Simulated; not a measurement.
# From PBE to G0W0: In2O3 (R-3c)

How far does one-shot GW move the PBE gap of In2O3 (R-3c)?

Method: PBE, then G0W0 on it, plane waves, PAW.

**The experiments to reproduce.**

- Gap 3.08 eV: optical gap from linear extrapolation of the absorption edge; UV-visible absorption, Tauc-type extrapolation; powder (hydrothermally grown microspheres, annealed at 400 C) (“Fabrication and performance enhancement of an In2O3/BiVO4 heterojunction for N-butanol gas sensing applications”, 2024, pmc:11650617).

### 1. Set-up

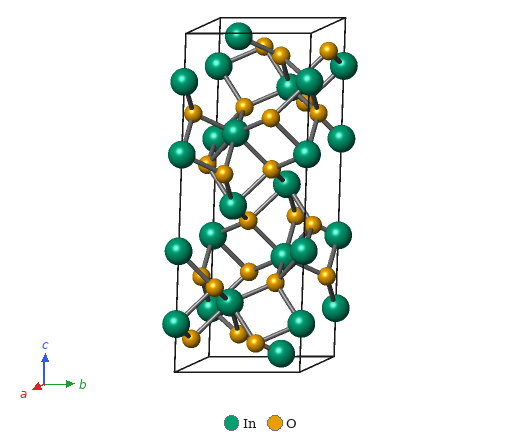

The starting structure, seen slightly off an axis (indium teal, oxygen orange). This picture shows the conventional cell, with its axes. Some periodic images of atoms are drawn too.

The cell and positions come from the Crystallography Open Database and are kept as given unless a step says otherwise. This is not the form that In2O3 usually takes at ambient conditions. The default PAW set here is soft_2. Its files were made with PBE.

### 2. Bands along the symmetry lines

Levels along a band path and on the mesh show where this functional puts the band edges.

This step: DFT, PBE, plane waves, PAW.

input.yaml

```yaml
crystal:
  lattice:
    - [2.7435, 1.5839604635, 4.8366666667]
    - [-2.7435, 1.5839604635, 4.8366666667]
    - [0.0, -3.167920927, 4.8366666667]
  atoms:
    - { symbol: In, position: [0.35731, 0.35731, 0.35731] }
    - { symbol: In, position: [0.14269, 0.14269, 0.14269] }
    - { symbol: In, position: [0.64269, 0.64269, 0.64269] }
    - { symbol: In, position: [0.85731, 0.85731, 0.85731] }
    - { symbol: O, position: [0.548, 0.952, 0.25] }
    - { symbol: O, position: [0.25, 0.548, 0.952] }
    - { symbol: O, position: [0.952, 0.25, 0.548] }
    - { symbol: O, position: [0.452, 0.048, 0.75] }
    - { symbol: O, position: [0.75, 0.452, 0.048] }
    - { symbol: O, position: [0.048, 0.75, 0.452] }
kpoints:
  mp_grid: { grid: [6, 6, 6] }
  band_path:
    path:
      - [[0.0, 0.0, 0.0], [0.5, 0.5, 0.5], [0.7618334884137, 0.2381665115863, 0.5]]
      - [[0.5000000000022, -0.2381665115892, 0.238166511587], [0.5000000000006, -2.001341993931e-12, 1.429628359453e-12], [0.0, 0.0, 0.0], [0.3690832557957, -0.3690832557957, 0.0]]
      - [[0.630916744208, -1.470000903168e-12, 0.3690832557935], [0.500000000002, -5.716709031365e-13, 0.4999999999986], [0.0, 0.0, 0.0]]
    npoints: 10
hamiltonian:
  xc: pbe
scf:
  occupations: { method: fermi_dirac, width: 0.02 }
  n_extra_bands: 7
output:
  forces: true
  stress: true
  eigenvalues: true
  write_density: true
  write_potential: true
  elf: true
  volumetric_format: npy
```

Run with:

```
dft run input.yaml --threads 3 --pin off --max-ram 64512MiB --backend cuda --events-out ev --progress --plain --runs-dir out --devices 1 --max-vram 24GiB  # rebuilt from the run's record
```

Numbers of over 12 decimals in the logs are rounded to 6 here.

Log:

```text
scf.n_extra_bands = 7 over 44 filled bands (N_el = 88.0): the run solves 51 bands
GPUs: using 1 of 1 available (devices: 1).
Engine: dft, x86_64-unknown-linux-gnu
Pseudopotentials: kind: paw
Pseudopotential: In, paw, valence charge 13, recommended cutoff 420 eV (normal), In.paw
Pseudopotential: O, paw, valence charge 6, recommended cutoff 420 eV (normal), O.paw
Functional definition: PBE
  parameter kappa = 0.804
  parameter beta = 0.066725
  exchange = pbe_x(kappa = kappa, mu = beta*pi^2/3)
  correlation = pbe_c(beta = beta)
device memory: the entry about to start is reckoned to put 2.9 GiB on a device that reports 74.9 GiB free (of which the cap on the GPU budget leaves the run 24.0 GiB)
GPU FFT provider: cuFFT
GPU libraries: cuBLAS 13.8.1, cuFFT 12.4.0, cuSOLVER 12.3.2
Crystal: 10 atoms, lattice volume = 126.109 Å³
Basis set: ecut = 420 eV, 2453 PW (Γ), exchange–correlation on 80×80×80 points (8 copies of the dense FFT grid, shifted against one another)
Bands: 51, of which v1, the nominal top of the filled ones, is band 44 counted from 1 (43 counted from 0)
Symmetry: 12 space group operations
Space group: R-3c (ITA 167), of the structure as read, at distance tolerance 5.0e-5 Å
k-points: 32 of 216
Non-local potential: In, projectors of the file, l = 0: 2, l = 1: 2, l = 2: 2, l = 3: 2
Non-local potential: O, projectors of the file, l = 0: 2, l = 1: 2, l = 2: 1
PAW form: soft (Blöchl's): semilocal exchange-correlation on the pseudo side does not see the compensation charge
PAW one-centre angular grid: In, 590 points (default); XC on 64 Gauss nodes
PAW one-centre angular grid: O, 110 points (default); XC on 64 Gauss nodes
Initial density: superposition of atomic densities (neutral atoms: chi_scale 0, normalization atom), corrected by the library's trained network
Initial wavefunctions: pseudopotential atomic-orbital guess
GPU buffer pool allocated for 64000 grid points (all kernels)
GPU transforms: local potential and band sums: pruned to the plane-wave sphere, on 40×40×40
Functional: x = pbe(κ = 0.804, μ = 0.219515), c = pbe(β = 0.066725)
SCF iter   1: F=—  HF=-25796.295090 eV  |F-HF|=—  |Δ(HF+E_count)|=         —  Δρ=9.63e-4  dr2=4.11e-4  ethr=1.77e-3  ⟨swp⟩=7.2  Hψ=6106  notcnv=0
preconditioner: auto → Resta (q_TF=auto, 2.569 Å⁻¹)  ε∞=5.1  [insulator: Δε(μ)=1.298 eV  Ē_g=15.383 eV  σ=0.020 eV  W_gap=1.00  n_scr=32 (ndim 8)  ℏωp=31.0 eV  f_vac=0.019  D(μ)=0.00/eV (n_scr^D=0)  ε∞_Penn≈5.1]
SCF iter   2: F=—  HF=-25796.295493 eV  |F-HF|=—  |Δ(HF+E_count)|=   4.03e-4  Δρ=5.17e-4  dr2=8.45e-5  ethr=4.67e-7  ⟨swp⟩=3.2  Hψ=4058  notcnv=0  defer=21
SCF iter   3: F=—  HF=-25796.296083 eV  |F-HF|=—  |Δ(HF+E_count)|=   5.90e-4  Δρ=2.00e-4  dr2=2.30e-5  ethr=9.60e-8  ⟨swp⟩=2.0  Hψ=2312  notcnv=0  defer=21
SCF iter   4: F=—  HF=-25796.296134 eV  |F-HF|=—  |Δ(HF+E_count)|=   5.06e-5  Δρ=3.31e-5  dr2=1.63e-6  ethr=2.61e-8  ⟨swp⟩=2.8  Hψ=2944  notcnv=0  defer=21
SCF iter   5: F=—  HF=-25796.296135 eV  |F-HF|=—  |Δ(HF+E_count)|=   1.18e-6  Δρ=1.06e-5  dr2=1.60e-7  ethr=1.85e-9  ⟨swp⟩=3.0  Hψ=3342  notcnv=0  defer=21
SCF iter   6: F=-25796.296135 eV  HF=-25796.296135 eV  |F-HF|=1.22e-8  |Δ(HF+E_count)|=   1.66e-7  Δρ=3.51e-6  dr2=1.56e-8  ethr=1.14e-10  ⟨swp⟩=13.8  Hψ=12770  notcnv=0
SCF 1 converged in 6 iterations: F = -25796.296135 eV  dr2 = 1.56e-8
  greatest PAW one-centre occupation: 0.990 electrons in one spin orbital (limit 2), on the In atom at site 2 (counted from 0), in its partial waves of l = 2
device memory: the entry about to start is reckoned to put 6.6 GiB on a device that reports 75.3 GiB free (of which the cap on the GPU budget leaves the run 24.0 GiB)
NSCF: frozen V_eff on 73 k-points, pencils in batches of 32, up to order 228
SCF converged after 6 iterations
Free energy (F): -25796.296135 eV
Harris-Foulkes:  -25796.296135 eV  (|F-HF|=1.22e-8)
Internal energy: -25796.296135 eV  (E = F + TS)
E sigma→0 (E₀):  -25796.296135 eV
Fermi energy:    9.674976 eV
--- Per-component energies (eV) ---
  E_band       = 41.042559
  E_kinetic    = 2036.798241
  E_local      = -5861.423583  (includes V_loc(G=0)·N_el)
  E_nonlocal   = 1775.039507
  E_hartree    = 2256.543339
  E_xc         = -1298.895958
  E_vxc        = -957.462248  (∫ρ·V_xc dr)
  E_paw        = -17593.262868  (= ΣΔE_a)
  E_vpaw       = -1465.012646  (= ΣTr[D̂ρ^β])
  E_aug_tail   = 0.014555  (compensation charges beyond the density's cutoff)
  E_ewald      = -7111.109369
  E_smearing   = -0.000000  (= −TS)
  E_closure    = -0.000000  (closes the sum)
  Σ components = -25796.296135   (vs F -25796.296135, Δ=0.00e0)
--- Forces (eV/Å), atoms counted from 1 ---
  atom   1  In     0.00000000    -0.00000000     0.02002555
  atom   2  In     0.00000000     0.00000000    -0.02002555
  atom   3  In    -0.00000000    -0.00000000    -0.02002555
  atom   4  In    -0.00000000    -0.00000000     0.02002555
  atom   5  O     -0.12589969    -0.00000000    -0.00000000
  atom   6  O      0.06294985    -0.10903233    -0.00000000
  atom   7  O      0.06294985     0.10903233    -0.00000000
  atom   8  O      0.12589969     0.00000000     0.00000000
  atom   9  O     -0.06294985     0.10903233     0.00000000
  atom  10  O     -0.06294985    -0.10903233     0.00000000
  max |Σ_I F_I| component: 4.16e-17 eV/Å
--- Stress (GPa, compression-positive) ---
        8.914221       0.000000       0.000000
        0.000000       8.914221      -0.000000
        0.000000      -0.000000       7.511306
  P = ⅓ Tr σ = 8.4466 GPa (84.466 kbar)
--- Band table (eV; the first three rows and the last of 32) ---
  k-point 0: bands = [... 40 lower, 8.7273, 8.7273, 8.9534, 8.9534, 10.2974, 14.6120, 15.3063, 16.3629, ... 3 higher]
  k-point 1: bands = [... 40 lower, 8.7291, 8.7931, 8.7987, 8.9403, 11.1737, 14.9208, 15.1624, 16.0799, ... 3 higher]
  k-point 2: bands = [... 40 lower, 8.3905, 8.4628, 8.8575, 8.9948, 12.6006, 14.9280, 15.0632, 15.3644, ... 3 higher]
  k-point 31: bands = [... 40 lower, 8.8052, 8.8052, 8.8052, 8.8052, 13.4379, 13.4379, 16.2229, 16.2229, ... 3 higher]
```

The job ended after 6.2 s (1 × NVIDIA H100 80GB HBM3 (shared by 3 runs) with 3 threads of AMD EPYC 7R13 (Zen 3), shared host; peak memory 1.1 GiB; 4.1 s of CPU time).

Numbers from this step:

```yaml
pressure: 8.447 GPa
filled_bands: 44
gap: 1.301 eV
valence_top_at: k = (0.300, 0.000, 0.000)
conduction_bottom_at: Γ
least_direct_gap: 1.344 eV
```

Over mesh and path the gap is 1.301 eV, from k = (0.300, 0.000, 0.000) to k = Γ. The least direct gap found is 1.344 eV, at k = Γ. On the 6×6×6 mesh alone the same run gives 1.303 eV, so that mesh misses an edge of PBE: 1.303 − 1.301 = +0.002 eV. The pressure in this cell is 8 GPa; the cell is kept.

The electronic bands at the labelled points (eV, zero at the top of the highest nominally filled band):

```csv
point,band 41,band 42,band 43,band 44,band 45,band 46,band 47,band 48
Γ,-0.27,-0.27,-0.04,-0.04,1.30,5.62,6.31,7.37
T,-0.19,-0.19,-0.19,-0.19,4.44,4.44,7.23,7.23
H2,-0.35,-0.35,-0.15,-0.15,5.62,5.62,5.95,5.95
jump to H0,-0.35,-0.35,-0.15,-0.15,5.62,5.62,5.95,5.95
L,-0.75,-0.75,-0.06,-0.06,5.00,5.00,5.94,5.94
Γ,-0.27,-0.27,-0.04,-0.04,1.30,5.62,6.31,7.37
S0,-0.45,-0.26,-0.21,-0.07,5.33,5.57,5.78,6.27
jump to S2,-0.45,-0.26,-0.21,-0.07,5.33,5.57,5.78,6.27
F,-0.55,-0.34,-0.08,-0.04,5.23,5.56,6.51,6.63
Γ,-0.27,-0.27,-0.04,-0.04,1.30,5.62,6.31,7.37
```

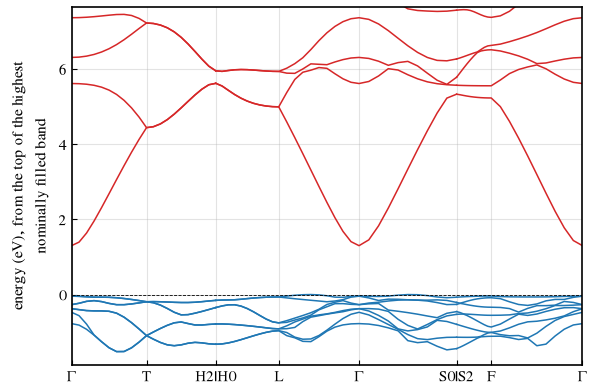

Electronic bands along the path; lines of filled and empty bands in two colours.

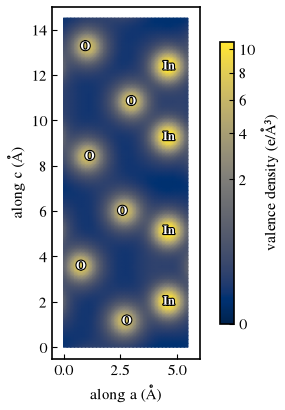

Valence density in the ac plane of the conventional cell at fractional y = 0.333, with atoms of In and O within 0.2 Å of it. It is the smooth field of the valence electrons, not physical close to the nuclei. The map starts off the cell's origin, so that atoms lie inside it. The colour scale is stretched toward low values.

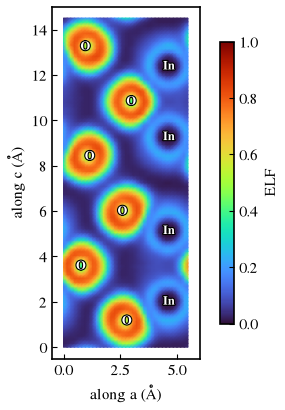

ELF in the ac plane of the conventional cell at fractional y = 0.333, with atoms of In and O within 0.2 Å of it. It is the smooth field of the valence electrons, not physical close to the nuclei. The map starts off the cell's origin, so that atoms lie inside it.

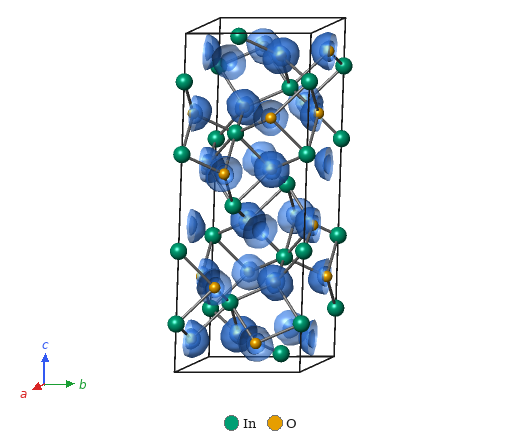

Surface of ELF = 0.75.

### 3. The quasiparticle correction

G0W0 replaces the xc potential by a self-energy built once from the orbitals of the start. Levels are corrected in the window of bands that the input names, at points of the mesh.

This step: G0W0 on PBE, plane waves, PAW.

input.yaml, the sections that differ from step 2:

```yaml
kpoints:
  mp_grid: { grid: [4, 4, 4] }
scf:
  occupations: { method: fixed }
gw:
  n_empty_bands: 526
  ecut_chi: 150.0
  qp_bands: [v3, c3]
  qp_kpoints: band_edges
  screening: { model: contour_deformation }
# crystal, hamiltonian: as in step 2
# output: removed
```

Log:

```text
GPUs: using 1 of 1 available (devices: 1).
[...]
GPU FFT provider: cuFFT
GPU libraries: cuBLAS 13.8.1, cuFFT 12.4.0, cuSOLVER 12.3.2
Crystal: 10 atoms, lattice volume = 126.109 Å³
Basis set: ecut = 420 eV, 2453 PW (Γ)
Bands: 54, of which v1, the nominal top of the filled ones, is band 44 counted from 1 (43 counted from 0)
Symmetry: 12 space group operations
[...]
k-points: 13 of 64
[...]
GPU buffer pool allocated for 64000 grid points (all kernels)
[...]
SCF iter   1: F=—  HF=-25796.293230 eV  |F-HF|=—  |Δ(HF+E_count)|=         —  Δρ=9.54e-4  dr2=3.77e-4  ethr=1.77e-3  ⟨swp⟩=4.9  Hψ=2472  notcnv=0  defer=99
[...]
SCF iter   6: F=-25796.294317 eV  HF=-25796.294317 eV  |F-HF|=6.98e-9  |Δ(HF+E_count)|=   1.27e-7  Δρ=3.42e-6  dr2=1.39e-8  ethr=1.14e-10  ⟨swp⟩=8.7  Hψ=2439  notcnv=0
SCF 1 converged in 6 iterations: F = -25796.294317 eV  dr2 = 1.39e-8
[...]
NSCF: frozen V_eff on 13 k-points
the band table was solved once the SCF had ended and its energy, with any forces and stress, was formed, with the checks that follow a solve (2616 applications of the Hamiltonian). They found nothing against the state; the energy, forces and stress were not computed again (output.eigenvalues in the input reference)
[...]
G₀W₀ screening: q 1/13
[... further progress lines ...]
[...]
SCF converged after 6 iterations
Free energy (F): -25796.294317 eV
[...]
Internal energy: -25796.294317 eV  (E = F + TS)
E sigma→0 (E₀):  -25796.294317 eV
Fermi energy:    8.988424 eV
[...]
--- Band table (eV; the first three rows and the last of 13) ---
  k-point 0: bands = [... 40 lower, 8.7280, 8.7280, 8.9541, 8.9541, 10.2976, 14.6122, 15.3066, 16.3633, ... 6 higher]
  k-point 1: bands = [... 40 lower, 8.5901, 8.6048, 8.8252, 8.9884, 11.8766, 15.0372, 15.1239, 15.7523, ... 6 higher]
  k-point 2: bands = [... 40 lower, 8.2434, 8.2434, 8.9324, 8.9324, 13.9921, 13.9921, 14.9342, 14.9342, ... 6 higher]
  k-point 12: bands = [... 40 lower, 8.8059, 8.8059, 8.8059, 8.8059, 13.4382, 13.4382, 16.2232, 16.2232, ... 6 higher]
--- G₀W₀: contour deformation, 7 samples at zero and on the imaginary axis and 3 off it, 64 q-points, 526 empty bands' worth ---
  eigenvalues of the whole cell's RPA ε∞ on this k-mesh (on a slab, of 1 + 4πα/V) = 4.9244, 5.0702, 5.0702; static W/v taken at q = 0 is 0.199079
  bands read: the sum over 570 bands ends inside a degenerate multiplet in 1 slot, whose members it reads at an even weight; the widest, k=0: bands 570 to 571 (counted from 1) at 1/2 each
  gw.qp_kpoints: band_edges: 13 of 13 stored k-points solved, in 1 pass; an edge of the gap read off the rows below is read off those points alone
    ik  band        ε_KS         Σx   Σc(E_QP)       V_xc       Z   E_QP_lin       E_QP  E_QP is
     0    42      8.7280   -26.5821     4.5645   -21.3427  0.7372     8.0422     8.0532  root
     0    43      8.9541   -27.5722     4.3484   -22.5533  0.7444     8.2736     8.2837  root
     0    44      8.9541   -27.5722     4.3484   -22.5533  0.7444     8.2736     8.2837  root
     0    45     10.2976   -12.3937    -3.3367   -16.1400  0.8165    10.7092    10.7072  root
     0    46     14.6122    -9.2370    -4.4120   -14.2515  0.8087    15.2211    15.2146  root
     0    47     15.3066   -12.9607    -4.6592   -18.5615  0.7891    16.2694    16.2482  root
     1    42      8.6048   -26.9161     4.3532   -21.8703  0.7422     7.9008     7.9121  root
     1    43      8.8252   -26.7090     4.6536   -21.3751  0.7360     8.1337     8.1448  root
     1    44      8.9884   -26.9149     4.6314   -21.6165  0.7372     8.3110     8.3215  root
     1    45     11.8766   -14.3366    -3.0089   -17.9110  0.7961    12.4465    12.4420  root
     1    46     15.0372   -12.4678    -4.5576   -17.8949  0.7942    15.9232    15.9067  root
     1    47     15.1239   -11.4160    -4.4968   -16.7153  0.7901    15.9405    15.9264  root
     2    42      8.2434   -26.3265     4.4521   -21.1710  0.7371     7.5271     7.5399  root
     2    43      8.9324   -26.9241     4.6137   -21.6347  0.7375     8.2459     8.2568  root
     2    44      8.9324   -26.9241     4.6137   -21.6347  0.7375     8.2459     8.2568  root
     2    45     13.9921   -13.7218    -3.8934   -18.4211  0.7834    14.8125    14.7980  root
     2    46     13.9921   -13.7218    -3.8934   -18.4211  0.7834    14.8125    14.7980  root
     2    47     14.9342   -11.6361    -4.5116   -16.9351  0.7972    15.7341    15.7215  root
     3    42      8.7013   -26.9988     4.4766   -21.8271  0.7403     7.9947     8.0062  root
     3    43      8.7469   -26.5154     4.7006   -21.1168  0.7348     8.0368     8.0489  root
     3    44      8.9328   -27.3357     4.4055   -22.2725  0.7423     8.2653     8.2751  root
     3    45     12.1911   -14.4806    -3.0670   -18.1475  0.7934    12.7964    12.7911  root
     3    46     15.1071   -12.6055    -4.5791   -18.0690  0.7919    16.0088    15.9915  root
     3    47     15.1425   -11.4237    -4.4773   -16.7003  0.7891    15.9560    15.9419  root
     4    42      8.7381   -26.7984     4.5348   -21.5686  0.7387     8.0314     8.0431  root
     4    43      8.7661   -26.9376     4.5584   -21.6914  0.7383     8.0669     8.0782  root
     4    44      8.8521   -26.9949     4.5096   -21.8021  0.7397     8.1581     8.1690  root
     4    45     13.6904   -13.7772    -3.7714   -18.3134  0.7870    14.4670    14.4552  root
     4    46     14.7344   -12.7102    -4.3392   -17.8868  0.7876    15.5854    15.5717  root
     4    47     15.1126   -12.5697    -4.4205   -17.8456  0.7825    15.9834    15.9680  root
     5    42      8.8333   -26.9111     4.6291   -21.5936  0.7372     8.1336     8.1449  root
     5    43      8.8463   -27.0643     4.4471   -21.9501  0.7407     8.1689     8.1792  root
     5    44      8.9761   -26.9334     4.5815   -21.6894  0.7380     8.3034     8.3136  root
     5    45     13.2430   -13.8481    -3.5941   -18.1703  0.7896    13.9810    13.9711  root
     5    46     14.6728   -12.0744    -4.4066   -17.2726  0.7966    15.4765    15.4643  root
     5    47     14.9325   -12.6701    -4.4206   -17.9439  0.7856    15.8000    15.7857  root
     6    42      8.6598   -27.0696     4.3559   -22.0222  0.7428     7.9572     7.9685  root
     6    43      8.9122   -27.1809     4.4575   -22.0645  0.7410     8.2434     8.2534  root
     6    44      8.9574   -27.0591     4.5772   -21.8141  0.7386     8.2793     8.2897  root
     6    45     14.2279   -13.7963    -4.0977   -18.7174  0.7853    15.0659    15.0514  root
[...]
11    42      8.6272   -26.7007     4.5980   -21.3920  0.7370     7.9040     7.9165  root
    11    43      8.8357   -27.0226     4.5301   -21.8053  0.7395     8.1374     8.1486  root
    11    44      8.8357   -27.0226     4.5301   -21.8053  0.7395     8.1374     8.1486  root
    11    45     14.6151   -13.4475    -4.2342   -18.5409  0.7827    15.4890    15.4743  root
    11    46     14.6151   -13.4475    -4.2342   -18.5409  0.7827    15.4890    15.4743  root
    11    47     14.9935   -12.7396    -4.3358   -17.9286  0.7810    15.8616    15.8468  root
    12    42      8.8059   -26.9404     4.5134   -21.7496  0.7389     8.1177     8.1285  root
    12    43      8.8059   -26.9404     4.5134   -21.7496  0.7389     8.1177     8.1285  root
    12    44      8.8059   -26.9404     4.5134   -21.7496  0.7389     8.1177     8.1285  root
    12    45     13.4382   -13.2560    -3.6854   -17.6445  0.7903    14.1510    14.1413  root
    12    46     13.4382   -13.2560    -3.6854   -17.6445  0.7903    14.1510    14.1413  root
    12    47     16.2232   -13.2848    -5.0210   -19.3480  0.7705    17.2970    17.2654  root
```

Run time: 31 s. Hardware: 1 × NVIDIA H100 80GB HBM3 (shared by 3 runs) with 3 threads; peak memory 2.3 GiB.

Numbers from this step:

| Item | Value |
| --- | --- |
| bands summed | 570 |
| RPA ε∞ on this mesh (eigenvalues) | 4.924, 5.070, 5.070 |
| plane waves in the screening matrix | 543 |
| q-points in the mesh | 64 |
| G0W0 gap over the corrected points | 2.386 eV |
| k of the valence top | 0, 0, 0.25 |
| k of the conduction bottom | 0, 0, 0 |
| starting gap on the mesh | 1.309 eV |
| Z at the valence top | 0.7372 |
| Z at the conduction bottom | 0.8165 |
| least direct G0W0 gap over the corrected points | 2.424 eV |

Over all 13 irreducible mesh points the G0W0 gap is 2.386 eV, from k = (0.000, 0.000, 0.250) to k = Γ. The PBE gap of this run on the mesh is 1.309 eV. The two states that bound the G0W0 gap lie that far apart at the start, so the correction of the gap is 2.386 − 1.309 = +1.077 eV. The start of this run differs from the step before in mesh (6×6×6 and 4×4×4).

Labels follow the order of the start: v1 is the top filled band, c1 the lowest empty one; levels that stay degenerate share a row, the window can cut a multiplet, doubted levels are not marked in this list, bands outside the window were not corrected, and the list may be a part of the corrected levels. Levels before and after the correction, in eV, zero at the valence-band top of each column:

```csv
,conduction bottom,valence top
Kohn-Sham,1.31,0.00
G0W0,2.39,0.00
```

```csv
,level,occupation,energy (eV)
Kohn-Sham,Γ v3,2,-0.260
Kohn-Sham,Γ v2-v1,2,-0.034
Kohn-Sham,Γ c1,0,1.309
Kohn-Sham,Γ c2,0,5.624
Kohn-Sham,Γ c3,0,6.318
Kohn-Sham,(0 0 0.25) v3,2,-0.384
Kohn-Sham,(0 0 0.25) v2,2,-0.163
Kohn-Sham,(0 0 0.25) v1,2,0.000
Kohn-Sham,(0 0 0.25) c1,0,2.888
Kohn-Sham,(0 0 0.25) c2,0,6.049
Kohn-Sham,(0 0 0.25) c3,0,6.135
G0W0,Γ v3,2,-0.268
G0W0,Γ v2-v1,2,-0.038
G0W0,Γ c1,0,2.386
G0W0,Γ c2,0,6.893
G0W0,Γ c3,0,7.927
G0W0,(0 0 0.25) v3,2,-0.409
G0W0,(0 0 0.25) v2,2,-0.177
G0W0,(0 0 0.25) v1,2,0.000
G0W0,(0 0 0.25) c1,0,4.120
G0W0,(0 0 0.25) c2,0,7.585
G0W0,(0 0 0.25) c3,0,7.605
```

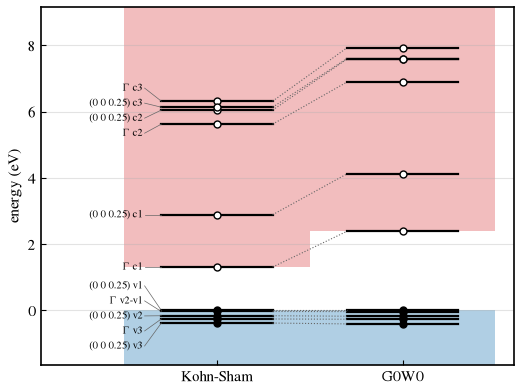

Levels before and after the correction. Shaded: valence and conduction bands. Filled marks are occupied levels, open marks empty ones.

The parts of the quasiparticle energy for the two states that bound the G0W0 gap, in eV on the run's own scale (QP = start + Σx + Σc − Vxc, with Σc at the quasiparticle energy):

```csv
edge,k,band,start,Σx,Σc,Vxc,Z,QP
valence top,"(0.000, 0.000, 0.250)",44,8.988,−26.915,4.631,−21.616,0.737,8.322
conduction bottom,Γ,45,10.298,−12.394,−3.337,−16.140,0.817,10.707
```

(Continued in part 2 of 2.)

[Paths, hosts, dates, memory and timing lines, banners, echoed tables and standing remarks are left out of the program output.]

[Logs are printed without paths, hosts, clocks, repeated set-up lines and the standing remarks that a program may print on its own settings, such as how far it seeks lower states.]

[Runs of the session that timed out or met a known fault of the program may be left out.]

[Cells called generated may have been cut or substituted from an entry of the Crystallography Open Database or the Materials Project.]

[Hosts, paths, dates, database ids (printed as entryN), source tags and the programs' standing remarks are cut or masked in the printed files.]

[Where an RPA ε∞ is given, it is that of the G0W0 mesh and is not shown converged in it. Names of k-points follow the symmetry that the program found, which can be lower than the space group named. Band edges on a path are those of the sampled points; other points can move an edge, and change direct to indirect where valleys lie close.]

[Hybrid gaps are those of their k-mesh and are not shown converged in it.]
